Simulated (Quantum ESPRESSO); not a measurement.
**CaO (Lime): functionals and potentials for phonons**

Wanted: the same phonon run on CaO (Lime) at several levels.

Method: DFT LDA, scalar-relativistic, plane waves, PseudoDojo norm-conserving pseudopotentials, in Quantum ESPRESSO 7.5.

### 1. Starting point

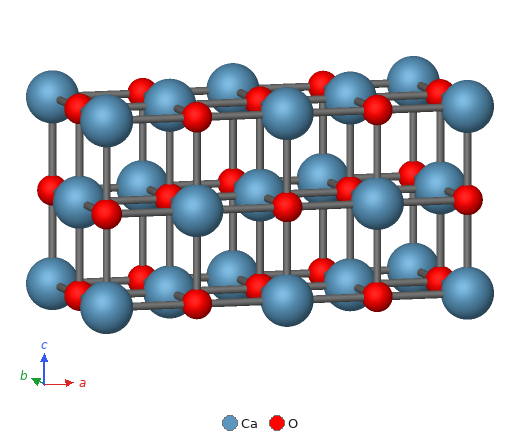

The starting structure, seen slightly off an axis (calcium blue, oxygen red). 2×1×1 cells are drawn. This picture shows the conventional cell, with its axes. Some periodic images of atoms are drawn too.

### 2. A first look

A cheap run with smearing and empty bands tells whether the crystal has a gap, which decides between fixed occupations and smearing later on.

Input file probe.in:

```
 &control
    calculation='scf',
    prefix='x',
    outdir='./tmp',
    pseudo_dir='./pseudo',
    tprnfor=.true.,
    tstress=.true.,
    verbosity='high',
 /
 &system
    ibrav=0,
    nat=2,
    ntyp=2,
    ecutwfc=84.0,
    occupations='smearing',
    smearing='gaussian',
    degauss=0.01,
 /
 &electrons
    conv_thr=1.0d-07,
    mixing_beta=0.7,
    electron_maxstep=100,
 /
ATOMIC_SPECIES
 Ca     40.0780  Ca.upf
 O      15.9990  O.upf
CELL_PARAMETERS angstrom
    -2.406500000    0.000000000    2.406500000
     0.000000000    2.406500000    2.406500000
    -2.406500000    2.406500000    0.000000000
ATOMIC_POSITIONS crystal
 Ca     0.000000000   0.000000000   0.000000000
 O      0.500000000   0.500000000   0.500000000
K_POINTS automatic
 6 6 6 0 0 0
```

Started as:

```sh
OMP_NUM_THREADS=1 mpirun -n 4 pw.x -nk 4 -in probe.in > probe.out
```

The log of the run:

```text
[banners, grids, parts of the stress and lines that vanish by symmetry left out]
Program PWSCF v.7.5
     Message from routine setup:
     using ibrav=0 with symmetry is DISCOURAGED, use correct ibrav instead
[...]
kinetic-energy cutoff     =      84.0000  Ry
     charge density cutoff     =     336.0000  Ry
     scf convergence threshold =      1.0E-07
[...]
Exchange-correlation= SLA  PW   NOGX NOGC
                           (   1   4   0   0   0   0   0)
[...]
48 Sym. Ops., with inversion, found
[...]
(     0          1          0      )
                  (     0          0          1      )
[...]
(  0.0000000  1.0000000  0.0000000 )
                  ( -0.0000000 -0.0000000  1.0000000 )
[...]
(     1          0         -1      )
                  (     0          0         -1      )
[...]
( -0.0000000 -1.0000000 -0.0000000 )
[...]
(     0          1         -1      )
                  (     0          1          0      )
[...]
( -1.0000000  0.0000000  0.0000000 )
                  (  0.0000000  1.0000000 -0.0000000 )
[...]
number of k points=    16  Gaussian smearing, width (Ry)=  0.0100
[...]
End of self-consistent calculation
[...]
the Fermi energy is     9.0721 ev
!    total energy              =    -110.66383837 Ry
[...]
convergence has been achieved in   8 iterations
[...]
atom    1 type  1   force =    -0.00000000   -0.00000000    0.00000000
     atom    2 type  2   force =     0.00000000   -0.00000000   -0.00000000
[...]
Total force =     0.000000     Total SCF correction =     0.000000
[...]
total   stress  (Ry/bohr**3)                   (kbar)     P=      -76.24
[...]
XML data file, charge density, pseudopotentials, collected wavefunctions

   JOB DONE.
```

It took 2.4 s on 4 MPI ranks of Arm Neoverse V2, shared host.

This step gave:

```
volume per atom   : 13.94 Å³
pressure          : -7.624 GPa
gap on the k-mesh : 3.494 eV
```

A gap of 3.5 eV opens on this mesh, so the crystal is taken as an insulator; the start stands at -7.6 GPa.

### 3. Relaxing the cell and atoms

The relaxation runs at a cutoff a fifth above that of the response, since stress converges more slowly with the basis than frequencies do. Forces and stress are brought to rest with tight thresholds.

Input file relax.in:

```
 &control
    calculation='vc-relax',
    prefix='x',
    outdir='./tmp',
    pseudo_dir='./pseudo',
    tprnfor=.true.,
    tstress=.true.,
    forc_conv_thr=2.0d-05,
    etot_conv_thr=1.0d-07,
    nstep=40,
 /
 &system
    ibrav=0,
    nat=2,
    ntyp=2,
    ecutwfc=101,
    occupations='fixed',
    nbnd=10,
 /
 &electrons
    conv_thr=1.0d-11,
    mixing_beta=0.7,
    electron_maxstep=100,
 /
 &ions
 /
 &cell
    press_conv_thr=0.2,
 /
ATOMIC_SPECIES
 Ca     40.0780  Ca.upf
 O      15.9990  O.upf
CELL_PARAMETERS angstrom
    -2.406500000    0.000000000    2.406500000
     0.000000000    2.406500000    2.406500000
    -2.406500000    2.406500000    0.000000000
ATOMIC_POSITIONS crystal
 Ca     0.000000000   0.000000000   0.000000000
 O      0.500000000   0.500000000   0.500000000
K_POINTS automatic
 8 8 8 0 0 0
```

Started as:

```sh
OMP_NUM_THREADS=1 mpirun -n 4 pw.x -nk 4 -in relax.in > relax.out
```

The log of the run:

```text
[banners, grids, parts of the stress and lines that vanish by symmetry left out]
[banner, memory and clock lines left out]
Program PWSCF v.7.5

[...]
kinetic-energy cutoff     =     101.0000  Ry
     charge density cutoff     =     404.0000  Ry
     scf convergence threshold =      1.0E-11
[...]
energy convergence thresh.=      1.0E-07
     force convergence thresh. =      2.0E-05
     press convergence thresh. =      2.0E-01
     Exchange-correlation= SLA  PW   NOGX NOGC
                           (   1   4   0   0   0   0   0)
[...]
48 Sym. Ops., with inversion, found
[...]
number of k points=    29
[...]
End of self-consistent calculation
[...]
highest occupied, lowest unoccupied level (ev):     7.3371   10.8305
!    total energy              =    -110.66387065 Ry
[...]
convergence has been achieved in  14 iterations
[...]
atom    1 type  1   force =     0.00000000   -0.00000000   -0.00000000
     atom    2 type  2   force =     0.00000000    0.00000000    0.00000000
     Total force =     0.000000     Total SCF correction =     0.000000
[...]
total   stress  (Ry/bohr**3)                   (kbar)     P=      -76.22
[...]
number of bfgs steps    =   0
[...]
CELL_PARAMETERS (angstrom)
[...]
ATOMIC_POSITIONS (crystal)
Ca              -0.0000000000       -0.0000000000       -0.0000000000
O                0.5000000000        0.5000000000        0.5000000000
[...]
New effective cutoffs (rho, wfc):  413.42  103.66
[...]
End of self-consistent calculation
[...]
highest occupied, lowest unoccupied level (ev):     7.7795   11.2536
!    total energy              =    -110.66665254 Ry
[...]
convergence has been achieved in   8 iterations
[...]
atom    1 type  1   force =    -0.00000000   -0.00000000    0.00000000
     atom    2 type  2   force =     0.00000000    0.00000000   -0.00000000
     Total force =     0.000000     Total SCF correction =     0.000000
[...]
total   stress  (Ry/bohr**3)                   (kbar)     P=      -35.73
[...]
number of bfgs steps    =   1
[...]
CELL_PARAMETERS (angstrom)
[...]
ATOMIC_POSITIONS (crystal)
Ca               0.0000000000       -0.0000000000        0.0000000000
O                0.5000000000        0.5000000000        0.5000000000
[...]
New effective cutoffs (rho, wfc):  422.70  105.99
[...]
End of self-consistent calculation
[...]
highest occupied, lowest unoccupied level (ev):     8.1711   11.6227
!    total energy              =    -110.66729816 Ry
[...]
convergence has been achieved in  12 iterations
[...]
atom    1 type  1   force =     0.00000000    0.00000000    0.00000000
     atom    2 type  2   force =     0.00000000    0.00000000    0.00000000
     Total force =     0.000000     Total SCF correction =     0.000000
[...]
total   stress  (Ry/bohr**3)                   (kbar)     P=        4.89
[...]
number of bfgs steps    =   2
[...]
CELL_PARAMETERS (angstrom)
[...]
ATOMIC_POSITIONS (crystal)
[...]
New effective cutoffs (rho, wfc):  421.59  105.71
[...]
End of self-consistent calculation
[...]
highest occupied, lowest unoccupied level (ev):     8.1239   11.5785
!    total energy              =    -110.66730903 Ry
[...]
convergence has been achieved in  10 iterations
[...]
atom    1 type  1   force =    -0.00000000   -0.00000000    0.00000000
     atom    2 type  2   force =     0.00000000    0.00000000    0.00000000
     Total force =     0.000000     Total SCF correction =     0.000000
[...]
total   stress  (Ry/bohr**3)                   (kbar)     P=       -0.25
[...]
number of bfgs steps    =   3
[...]
CELL_PARAMETERS (angstrom)
[...]
ATOMIC_POSITIONS (crystal)
[...]
New effective cutoffs (rho, wfc):  421.64  105.72
[...]
End of self-consistent calculation
[...]
highest occupied, lowest unoccupied level (ev):     8.1262   11.5807
!    total energy              =    -110.66730906 Ry
[...]
convergence has been achieved in   5 iterations
[...]
atom    1 type  1   force =    -0.00000000   -0.00000000   -0.00000000
     atom    2 type  2   force =    -0.00000000   -0.00000000    0.00000000
     Total force =     0.000000     Total SCF correction =     0.000000
[...]
total   stress  (Ry/bohr**3)                   (kbar)     P=       -0.00
[...]
bfgs converged in   5 scf cycles and   4 bfgs steps
[...]
End of BFGS Geometry Optimization
     Final enthalpy           =    -110.6673090560 Ry
     File ./tmp/x.bfgs deleted, as requested
[...]
CELL_PARAMETERS (angstrom)
[...]
ATOMIC_POSITIONS (crystal)
Ca               0.0000000000       -0.0000000000       -0.0000000000
O                0.5000000000        0.5000000000        0.5000000000
[...]
Final scf calculation at the relaxed structure.
[...]
kinetic-energy cutoff     =     101.0000  Ry
     charge density cutoff     =     404.0000  Ry
     scf convergence threshold =      1.0E-13
[...]
press convergence thresh. =      2.0E-01
     Exchange-correlation= SLA  PW   NOGX NOGC
                           (   1   4   0   0   0   0   0)
[...]
48 Sym. Ops., with inversion, found
[...]
number of k points=    29
[...]
c_bands:  1 eigenvalues not converged
     c_bands:  1 eigenvalues not converged
     c_bands:  1 eigenvalues not converged
[...]
End of self-consistent calculation
[...]
highest occupied, lowest unoccupied level (ev):     8.1262   11.5807
!    total energy              =    -110.66730707 Ry
[...]
convergence has been achieved in  14 iterations
[...]
atom    1 type  1   force =     0.00000000    0.00000000   -0.00000000
     atom    2 type  2   force =     0.00000000    0.00000000    0.00000000
     Total force =     0.000000     Total SCF correction =     0.000000
[...]
total   stress  (Ry/bohr**3)                   (kbar)     P=       -0.01
[...]
XML data file, charge density, pseudopotentials, collected wavefunctions
```

Wall time 33 s (4 MPI ranks); 2.2 min of CPU time.

The steps of the relaxation:

| step | energy less that of the first step (eV) | largest force (eV/Å) | pressure (GPa) | volume (Å³) |
| --- | --- | --- | --- | --- |
| 1 | 0.0000 | 0.0000 | -7.62 | 27.87 |
| 2 | -0.0378 | 0.0000 | -3.57 | 26.80 |
| 3 | -0.0466 | 0.0000 | 0.49 | 25.93 |
| 4 | -0.0468 | 0.0000 | -0.03 | 26.03 |
| 5 | -0.0468 | 0.0000 | 0.00 | 26.02 |
| 6 | -0.0468 | 0.0000 | 0.00 | 26.02 |

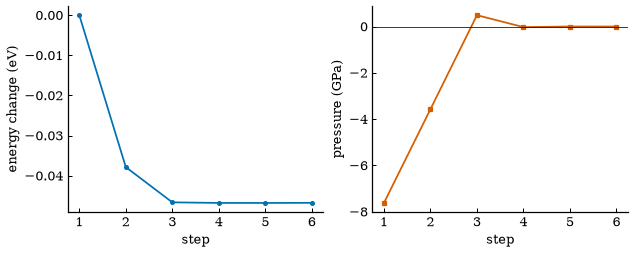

Energy and pressure along the relaxation.

| conventional cell, symmetrised | before | after | change |
| --- | --- | --- | --- |
| a (Å) | 4.813 | 4.704 | -2.3 % |
| b (Å) | 4.813 | 4.704 | -2.3 % |
| c (Å) | 4.813 | 4.704 | -2.3 % |
| volume (Å³/atom) | 13.94 | 13.01 | -6.6 % |

Final coordinates:

```xyz
2
Lattice="-2.3521 0.0000 2.3521 0.0000 2.3521 2.3521 -2.3521 2.3521 0.0000" Properties=species:S:1:pos:R:3 pbc="T T T"
Ca    0.0000    0.0000    0.0000
O    -2.3521    2.3521    2.3521
```

The last row of the table of steps is pw.x's closing run on a basis chosen anew for the final cell, so its energy can jump.

This step gave:

- volume per atom: 13.01 Å³
- pressure: -0.001 GPa
- gap on the k-mesh: 3.454 eV

The volume changes by -6.6 % from the cell with which this run began.

### 4. Self-consistent run for the response

The response is built on this ground state, so it is converged far tighter than an energy would need. With a gap, occupations are fixed, which also allows the response to an electric field.

Input file scf.in:

```
 &control
    calculation='scf',
    prefix='x',
    outdir='./tmp',
    pseudo_dir='./pseudo',
    tprnfor=.true.,
    tstress=.true.,
 /
 &system
    ibrav=0,
    nat=2,
    ntyp=2,
    ecutwfc=84.0,
    occupations='fixed',
    nbnd=10,
 /
 &electrons
    conv_thr=1.0d-12,
    mixing_beta=0.7,
    electron_maxstep=100,
 /
ATOMIC_SPECIES
 Ca     40.0780  Ca.upf
 O      15.9990  O.upf
CELL_PARAMETERS angstrom
    -2.352061945    0.000000000    2.352061945
     0.000000000    2.352061945    2.352061945
    -2.352061945    2.352061945    0.000000000
ATOMIC_POSITIONS crystal
 Ca     0.000000000   0.000000000   0.000000000
 O      0.500000000   0.500000000   0.500000000
K_POINTS automatic
 8 8 8 0 0 0
```

Started as:

```sh
OMP_NUM_THREADS=1 mpirun -n 4 pw.x -nk 4 -in scf.in > scf.out
```

The log of the run:

```text
[banners, grids, parts of the stress and lines that vanish by symmetry left out]
[banner, memory and clock lines left out]
Program PWSCF v.7.5

[...]
kinetic-energy cutoff     =      84.0000  Ry
     charge density cutoff     =     336.0000  Ry
     scf convergence threshold =      1.0E-12
[...]
Exchange-correlation= SLA  PW   NOGX NOGC
                           (   1   4   0   0   0   0   0)
[...]
48 Sym. Ops., with inversion, found
[...]
number of k points=    29
[...]
End of self-consistent calculation
[...]
highest occupied, lowest unoccupied level (ev):     8.1262   11.5807
!    total energy              =    -110.66728575 Ry
[...]
convergence has been achieved in  27 iterations
[...]
atom    1 type  1   force =    -0.00000000   -0.00000000    0.00000000
     atom    2 type  2   force =     0.00000000    0.00000000   -0.00000000
     Total force =     0.000000     Total SCF correction =     0.000000
[...]
total   stress  (Ry/bohr**3)                   (kbar)     P=       -0.29
[...]
XML data file, charge density, pseudopotentials, collected wavefunctions
```

Wall time 8 s (4 MPI ranks).

Read from the output:

```yaml
pressure: -0.02900 GPa
```

The cell stands at -0.029 GPa, close enough for phonons.

[end of part 1 of 5]

[Host names and launcher messages were left out of these logs when they were recorded.]

[Logs are printed without paths, hosts, clocks, repeated set-up lines and the standing remarks that a program may print on its own settings, such as how far it seeks lower states.]

[Hosts, paths, dates, database ids (printed as entryN), source tags and the programs' standing remarks are cut or masked in the printed files.]
